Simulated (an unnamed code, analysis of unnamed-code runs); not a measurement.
# Preparing TaAlO4 (C2/m) as a host crystal, part 2 of 3

Aim: the runs on the perfect crystal TaAlO4 (C2/m) that a defect calculation needs first.

unnamed code; plane-wave PAW DFT, LDA; single point of the host's primitive cell on a dense mesh (the session's first sound run).

So far: Set-up; Primitive cell on a dense mesh; Self-consistent run.

### Step 4. Defect free supercell relaxed from its symmetric sites

This cell, the one that will hold the defects, is built from the relaxed host. Its coarser k-points can move the atoms a little, so it is relaxed from the symmetric sites, as the reference for the test of stability.

This step: plane-wave PAW DFT, LDA; relaxation of the defect-free supercell from its symmetric sites (unnamed code).

The input, pristine.symmetric/input.yaml:

```yaml
crystal:
  lattice:
    - [0.0, -11.2497219756, 0.0]
    - [-12.0517728624, 3.7499073252, -0.0020329923]
    - [3.9027782187, 0.0, -12.1971294045]
  atoms:
    - { symbol: Ta, position: [0.2980209542, 0.3940628625, 0.3840099074] }
    - { symbol: Ta, position: [0.0353123792, 0.1059371375, 0.1159900926] }
    - { symbol: Al, position: [0.2663918285, 0.2991754854, 0.0895154761] }
    - { symbol: Al, position: [0.0669415049, 0.2008245146, 0.4104845239] }
    - { symbol: O, position: [0.119316348, 0.357949044, 0.3990185498] }
    - { symbol: O, position: [0.2140169853, 0.142050956, 0.1009814502] }
    - { symbol: O, position: [0.3140600097, 0.4421800292, 0.0669898397] }
    - { symbol: O, position: [0.0192733236, 0.0578199708, 0.4330101603] }
    - { symbol: O, position: [0.0471194971, 0.1413584912, 0.2631543606] }
    - { symbol: O, position: [0.2862138363, 0.3586415088, 0.2368456394] }
    - { symbol: O, position: [0.087542348, 0.262627044, 0.0710823108] }
    - { symbol: O, position: [0.2457909853, 0.237372956, 0.4289176892] }
    - { symbol: Ta, position: [0.2980209542, 0.3940628625, 0.8840099074] }
    - { symbol: Ta, position: [0.0353123792, 0.1059371375, 0.6159900926] }
    - { symbol: Al, position: [0.2663918285, 0.2991754854, 0.5895154761] }
    - { symbol: Al, position: [0.0669415049, 0.2008245146, 0.9104845239] }
    - { symbol: O, position: [0.119316348, 0.357949044, 0.8990185498] }
    - { symbol: O, position: [0.2140169853, 0.142050956, 0.6009814502] }
    - { symbol: O, position: [0.3140600097, 0.4421800292, 0.5669898397] }
    - { symbol: O, position: [0.0192733236, 0.0578199708, 0.9330101603] }
    - { symbol: O, position: [0.0471194971, 0.1413584912, 0.7631543606] }
    - { symbol: O, position: [0.2862138363, 0.3586415088, 0.7368456394] }
    - { symbol: O, position: [0.087542348, 0.262627044, 0.5710823109] }
    - { symbol: O, position: [0.2457909853, 0.237372956, 0.9289176892] }
    - { symbol: Ta, position: [0.2980209542, 0.8940628625, 0.3840099074] }
    - { symbol: Ta, position: [0.0353123792, 0.6059371375, 0.1159900926] }
    - { symbol: Al, position: [0.2663918285, 0.7991754853, 0.0895154761] }
    - { symbol: Al, position: [0.0669415049, 0.7008245147, 0.4104845239] }
    - { symbol: O, position: [0.119316348, 0.857949044, 0.3990185498] }
    - { symbol: O, position: [0.2140169853, 0.642050956, 0.1009814502] }
[... 108 atom lines left out ...]
    - { symbol: O, position: [0.9807266764, 0.9421800292, 0.5669898397] }
    - { symbol: O, position: [0.6859399903, 0.5578199708, 0.9330101603] }
    - { symbol: O, position: [0.7137861637, 0.6413584912, 0.7631543606] }
    - { symbol: O, position: [0.9528805029, 0.8586415088, 0.7368456394] }
    - { symbol: O, position: [0.7542090147, 0.762627044, 0.5710823109] }
    - { symbol: O, position: [0.912457652, 0.737372956, 0.9289176892] }
basis:
  ecutwfc: 420
  xc_grid: 2
hamiltonian:
  xc: lda
kpoints:
  mp_grid: { grid: [1, 1, 1] }
scf:
  occupations: { method: fermi_dirac, width: 0.01 }
  max_iter: 80
output:
  forces: true
relax:
  f_tol: 0.01
  max_steps: 60
  escape_saddle: false
checkpoint:
  write: "../pristine.symmetric.run"
  compress: false
  write_wavefunctions: false
  write_every: 100000
```

Run with:

```sh
$ dft run input.yaml --threads 4 --pin off --max-ram 15073MiB --backend cpu --events-out ev --progress --plain --runs-dir out
```

Numbers of over 12 decimals in the logs are rounded to 6 here.

Output:

```text
[... repeated set-up lines and file paths are left out, and long positions are rounded to six places ...]
[...]
Crystal: 144 atoms, lattice volume = 1653.765 Å³
Basis set: ecut = 420 eV, 32329 PW (Γ), exchange–correlation on 160×180×180 points (8 copies of the dense FFT grid, shifted against one another)
Bands: 624, of which v1, the nominal top of the filled ones, is band 480 counted from 1 (479 counted from 0)
Symmetry: 24 space group operations
[...]
k-points: 1
[...]
SCF iter   1: F=—  HF=-298191.317482 eV  |F-HF|=—  |Δ(HF+E_count)|=         —  Δρ=1.87e-2  dr2=5.55e0  ethr=1.77e-3  ⟨swp⟩=7.0  Hψ=2646  notcnv=0  defer=6
[...]
SCF iter   9: F=-298189.959112 eV  HF=-298189.959113 eV  |F-HF|=6.74e-7  |Δ(HF+E_count)|=   8.34e-7  Δρ=9.30e-6  dr2=1.24e-6  ethr=2.60e-10  ⟨swp⟩=4.0  Hψ=1748  notcnv=0
SCF 1 converged in 9 iterations: F = -298189.959112 eV  dr2 = 1.24e-6
[...]
relax step   1: F+E_penalty+E_count = -298189.95911185 eV  Δ(F+E_penalty+E_count) = +0.000e0 eV  max|allowed force component| = 8.460e-2 eV/Å  Δτ_max = 0.0000 Å  (9 SCF iters, dr2 threshold 2.50e-6 eV, accepted)
[... the SCF cycles and remarks between the steps are left out from here to the last step ...]
relax step   2: F+E_penalty+E_count = -298189.96666942 eV  Δ(F+E_penalty+E_count) = -7.558e-3 eV  max|allowed force component| = 4.499e-2 eV/Å  Δτ_max = 0.0034 Å  (6 SCF iters, dr2 threshold 4.47e-7 eV, accepted)
relax step   3: F+E_penalty+E_count = -298189.96953377 eV  Δ(F+E_penalty+E_count) = -2.864e-3 eV  max|allowed force component| = 1.737e-2 eV/Å  Δτ_max = 0.0034 Å  (6 SCF iters, dr2 threshold 1.26e-7 eV, accepted)
SCF iter   1: F=—  HF=-298189.968619 eV  |F-HF|=—  |Δ(HF+E_count)|=         —  Δρ=1.29e-4  dr2=2.52e-4  ethr=9.40e-8  ⟨swp⟩=2.0  Hψ=1110  notcnv=0  defer=139
[...]
SCF iter   6: F=-298189.969855 eV  HF=-298189.969855 eV  |F-HF|=1.16e-10  |Δ(HF+E_count)|=   1.93e-8  Δρ=6.00e-7  dr2=6.30e-9  ethr=1.04e-11  ⟨swp⟩=3.0  Hψ=1492  notcnv=0
SCF 4 converged in 6 iterations: F = -298189.969855 eV  dr2 = 6.30e-9
relax step   4: F+E_penalty+E_count = -298189.96985507 eV  Δ(F+E_penalty+E_count) = -3.213e-4 eV  max|allowed force component| = 8.269e-3 eV/Å  Δτ_max = 0.0007 Å  (6 SCF iters, accepted)
SCF converged after 6 iterations
Free energy (F): -298189.969855 eV
[...]
Internal energy: -298189.969855 eV  (E = F + TS)
E sigma→0 (E₀):  -298189.969855 eV
Fermi energy:    8.680794 eV
[...]
--- Forces (eV/Å), atoms counted from 1 ---
  atom   1  Ta    -0.00103092    -0.00008779    -0.00061874
  atom   2  Ta     0.00103092     0.00008779     0.00061874
  atom   3  Al    -0.00826880     0.00016633     0.00128487
  atom   4  Al     0.00826880    -0.00016633    -0.00128487
  atom   5  O     -0.00135654     0.00037605    -0.00130223
  atom   6  O      0.00135654    -0.00037605     0.00130223
  atom   7  O     -0.00043754    -0.00010159     0.00000046
  atom   8  O      0.00043754     0.00010159    -0.00000046
  atom   9  O     -0.00233987     0.00009426     0.00339739
  atom  10  O      0.00233987    -0.00009426    -0.00339739
  atom  11  O      0.00407155     0.00040350    -0.00042758
  atom  12  O     -0.00407155    -0.00040350     0.00042758
  atom  13  Ta    -0.00103092    -0.00008779    -0.00061874
  atom  14  Ta     0.00103092     0.00008779     0.00061874
  atom  15  Al    -0.00826880     0.00016633     0.00128487
  atom  16  Al     0.00826880    -0.00016633    -0.00128487
  atom  17  O     -0.00135654     0.00037605    -0.00130223
  atom  18  O      0.00135654    -0.00037605     0.00130223
  atom  19  O     -0.00043754    -0.00010159     0.00000046
  atom  20  O      0.00043754     0.00010159    -0.00000046
  atom  21  O     -0.00233987     0.00009426     0.00339739
  atom  22  O      0.00233987    -0.00009426    -0.00339739
  atom  23  O      0.00407155     0.00040350    -0.00042758
  atom  24  O     -0.00407155    -0.00040350     0.00042758
  atom  25  Ta    -0.00103092    -0.00008779    -0.00061874
  atom  26  Ta     0.00103092     0.00008779     0.00061874
  atom  27  Al    -0.00826880     0.00016633     0.00128487
  atom  28  Al     0.00826880    -0.00016633    -0.00128487
  atom  29  O     -0.00135654     0.00037605    -0.00130223
  atom  30  O      0.00135654    -0.00037605     0.00130223
  atom  31  O     -0.00043754    -0.00010159     0.00000046
  atom  32  O      0.00043754     0.00010159    -0.00000046
  atom  33  O     -0.00233987     0.00009426     0.00339739
  atom  34  O      0.00233987    -0.00009426    -0.00339739
  atom  35  O      0.00407155     0.00040350    -0.00042758
  atom  36  O     -0.00407155    -0.00040350     0.00042758
  atom  37  Ta    -0.00103092    -0.00008779    -0.00061874
  atom  38  Ta     0.00103092     0.00008779     0.00061874
  atom  39  Al    -0.00826880     0.00016633     0.00128487
  atom  40  Al     0.00826880    -0.00016633    -0.00128487
[...]
atom 133  Ta    -0.00103092    -0.00008779    -0.00061874
  atom 134  Ta     0.00103092     0.00008779     0.00061874
  atom 135  Al    -0.00826880     0.00016633     0.00128487
  atom 136  Al     0.00826880    -0.00016633    -0.00128487
  atom 137  O     -0.00135654     0.00037605    -0.00130223
  atom 138  O      0.00135654    -0.00037605     0.00130223
  atom 139  O     -0.00043754    -0.00010159     0.00000046
  atom 140  O      0.00043754     0.00010159    -0.00000046
  atom 141  O     -0.00233987     0.00009426     0.00339739
  atom 142  O      0.00233987    -0.00009426    -0.00339739
  atom 143  O      0.00407155     0.00040350    -0.00042758
  atom 144  O     -0.00407155    -0.00040350     0.00042758
  max |Σ_I F_I| component: 3.12e-17 eV/Å
--- Relaxed structure (4 steps of the walk, 4 accepted, 0 SCFs on fresh bases) ---
  F+E_penalty+E_count = -298189.96985507 eV   max|allowed force component| = 8.269e-3 eV/Å
  atoms:
    - { symbol: Ta, position: [0.297979, 0.393944, 0.384089] }
    - { symbol: Ta, position: [0.035355, 0.106056, 0.115911] }
    - { symbol: Al, position: [0.266396, 0.299189, 0.089597] }
    - { symbol: Al, position: [0.066938, 0.200811, 0.410403] }
    - { symbol: O, position: [0.119437, 0.358315, 0.398660] }
    - { symbol: O, position: [0.213896, 0.141685, 0.101340] }
    - { symbol: O, position: [0.314059, 0.442244, 0.066988] }
    - { symbol: O, position: [0.019274, 0.057756, 0.433012] }
    - { symbol: O, position: [0.047194, 0.141562, 0.263160] }
    - { symbol: O, position: [0.286139, 0.358438, 0.236840] }
    - { symbol: O, position: [0.087575, 0.262700, 0.070885] }
    - { symbol: O, position: [0.245758, 0.237300, 0.429115] }
    - { symbol: Ta, position: [0.297979, 0.393944, 0.884089] }
    - { symbol: Ta, position: [0.035355, 0.106056, 0.615911] }
    - { symbol: Al, position: [0.266396, 0.299189, 0.589597] }
    - { symbol: Al, position: [0.066938, 0.200811, 0.910403] }
    - { symbol: O, position: [0.119437, 0.358315, 0.898660] }
    - { symbol: O, position: [0.213896, 0.141685, 0.601340] }
    - { symbol: O, position: [0.314059, 0.442244, 0.566988] }
    - { symbol: O, position: [0.019274, 0.057756, 0.933012] }
    - { symbol: O, position: [0.047194, 0.141562, 0.763160] }
    - { symbol: O, position: [0.286139, 0.358438, 0.736840] }
    - { symbol: O, position: [0.087575, 0.262700, 0.570885] }
    - { symbol: O, position: [0.245758, 0.237300, 0.929115] }
    - { symbol: Ta, position: [0.297979, 0.893944, 0.384089] }
    - { symbol: Ta, position: [0.035355, 0.606056, 0.115911] }
    - { symbol: Al, position: [0.266396, 0.799189, 0.089597] }
    - { symbol: Al, position: [0.066938, 0.700811, 0.410403] }
    - { symbol: O, position: [0.119437, 0.858315, 0.398660] }
    - { symbol: O, position: [0.213896, 0.641685, 0.101340] }
    - { symbol: O, position: [0.314059, 0.942244, 0.066988] }
    - { symbol: O, position: [0.019274, 0.557756, 0.433012] }
    - { symbol: O, position: [0.047194, 0.641562, 0.263160] }
    - { symbol: O, position: [0.286139, 0.858438, 0.236840] }
    - { symbol: O, position: [0.087575, 0.762700, 0.070885] }
    - { symbol: O, position: [0.245758, 0.737300, 0.429115] }
    - { symbol: Ta, position: [0.297979, 0.893944, 0.884089] }
    - { symbol: Ta, position: [0.035355, 0.606056, 0.615911] }
    - { symbol: Al, position: [0.266396, 0.799189, 0.589597] }
    - { symbol: Al, position: [0.066938, 0.700811, 0.910403] }
    - { symbol: O, position: [0.119437, 0.858315, 0.898660] }
    - { symbol: O, position: [0.213896, 0.641685, 0.601340] }
    - { symbol: O, position: [0.314059, 0.942244, 0.566988] }
    - { symbol: O, position: [0.019274, 0.557756, 0.933012] }
    - { symbol: O, position: [0.047194, 0.641562, 0.763160] }
    - { symbol: O, position: [0.286139, 0.858438, 0.736840] }
    - { symbol: O, position: [0.087575, 0.762700, 0.570885] }
    - { symbol: O, position: [0.245758, 0.737300, 0.929115] }
    - { symbol: Ta, position: [0.631312, 0.393944, 0.384089] }
    - { symbol: Ta, position: [0.368688, 0.106056, 0.115911] }
    - { symbol: Al, position: [0.599729, 0.299189, 0.089597] }
    - { symbol: Al, position: [0.400271, 0.200811, 0.410403] }
    - { symbol: O, position: [0.452771, 0.358315, 0.398660] }
    - { symbol: O, position: [0.547229, 0.141685, 0.101340] }
    - { symbol: O, position: [0.647393, 0.442244, 0.066988] }
    - { symbol: O, position: [0.352607, 0.057756, 0.433012] }
    - { symbol: O, position: [0.380528, 0.141562, 0.263160] }
    - { symbol: O, position: [0.619472, 0.358438, 0.236840] }
    - { symbol: O, position: [0.420908, 0.262700, 0.070885] }
    - { symbol: O, position: [0.579092, 0.237300, 0.429115] }
    - { symbol: Ta, position: [0.631312, 0.393944, 0.884089] }
    - { symbol: Ta, position: [0.368688, 0.106056, 0.615911] }
    - { symbol: Al, position: [0.599729, 0.299189, 0.589597] }
    - { symbol: Al, position: [0.400271, 0.200811, 0.910403] }
[...]
- { symbol: Ta, position: [0.631312, 0.893944, 0.384089] }
    - { symbol: Ta, position: [0.368688, 0.606056, 0.115911] }
    - { symbol: Al, position: [0.599729, 0.799189, 0.089597] }
    - { symbol: Al, position: [0.400271, 0.700811, 0.410403] }
[...]
- { symbol: Ta, position: [0.631312, 0.893944, 0.884089] }
    - { symbol: Ta, position: [0.368688, 0.606056, 0.615911] }
    - { symbol: Al, position: [0.599729, 0.799189, 0.589597] }
    - { symbol: Al, position: [0.400271, 0.700811, 0.910403] }
[...]
- { symbol: Ta, position: [0.964645, 0.393944, 0.384089] }
    - { symbol: Ta, position: [0.702021, 0.106056, 0.115911] }
    - { symbol: Al, position: [0.933062, 0.299189, 0.089597] }
    - { symbol: Al, position: [0.733604, 0.200811, 0.410403] }
[...]
- { symbol: Ta, position: [0.964645, 0.393944, 0.884089] }
    - { symbol: Ta, position: [0.702021, 0.106056, 0.615911] }
    - { symbol: Al, position: [0.933062, 0.299189, 0.589597] }
    - { symbol: Al, position: [0.733604, 0.200811, 0.910403] }
[...]
- { symbol: Ta, position: [0.964645, 0.893944, 0.384089] }
    - { symbol: Ta, position: [0.702021, 0.606056, 0.115911] }
    - { symbol: Al, position: [0.933062, 0.799189, 0.089597] }
    - { symbol: Al, position: [0.733604, 0.700811, 0.410403] }
[...]
- { symbol: O, position: [0.713861, 0.641562, 0.263160] }
    - { symbol: O, position: [0.952806, 0.858438, 0.236840] }
    - { symbol: O, position: [0.754242, 0.762700, 0.070885] }
    - { symbol: O, position: [0.912425, 0.737300, 0.429115] }
    - { symbol: Ta, position: [0.964645, 0.893944, 0.884089] }
    - { symbol: Ta, position: [0.702021, 0.606056, 0.615911] }
    - { symbol: Al, position: [0.933062, 0.799189, 0.589597] }
    - { symbol: Al, position: [0.733604, 0.700811, 0.910403] }
    - { symbol: O, position: [0.786104, 0.858315, 0.898660] }
    - { symbol: O, position: [0.880563, 0.641685, 0.601340] }
    - { symbol: O, position: [0.980726, 0.942244, 0.566988] }
    - { symbol: O, position: [0.685941, 0.557756, 0.933012] }
    - { symbol: O, position: [0.713861, 0.641562, 0.763160] }
    - { symbol: O, position: [0.952806, 0.858438, 0.736840] }
    - { symbol: O, position: [0.754242, 0.762700, 0.570885] }
    - { symbol: O, position: [0.912425, 0.737300, 0.929115] }
```

Elapsed: 94 s, on 4 threads of Arm Neoverse V1, shared host; peak memory 2.6 GiB.

The steps of the relaxation:

```csv
step,energy less that of the first step (eV),largest force component (eV/Å)
1,0.0000,0.0846
2,-0.0076,0.0450
3,-0.0104,0.0174
4,-0.0107,0.0083
```

The run keeps the 24 symmetry operations that it works with, so distortions that break them were not tested.

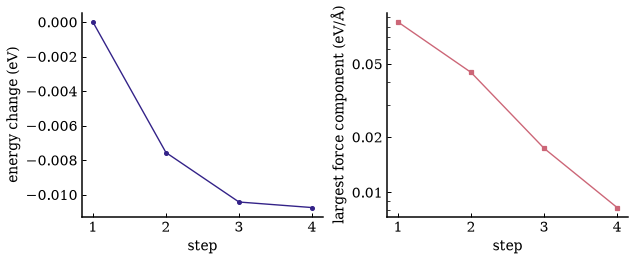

Energy and largest force along the relaxation.

First to last step the energy falls by 0.011 eV; the largest move, 0.007 Å, is that of O137 and 23 other atoms alike.

(Continued in part 3 of 3.)

[Logs are printed without paths, hosts, clocks, repeated set-up lines and the standing remarks that a program may print on its own settings, such as how far it seeks lower states.]

[Hosts, paths, dates, database ids (printed as entryN), source tags and the programs' standing remarks are cut or masked in the printed files.]

[Runs of the host that timed out are not shown.]

[For some hosts the program warned that the k-mesh of the response run may be too coarse for force constants and the static dielectric constant; such warnings are not always shown.]
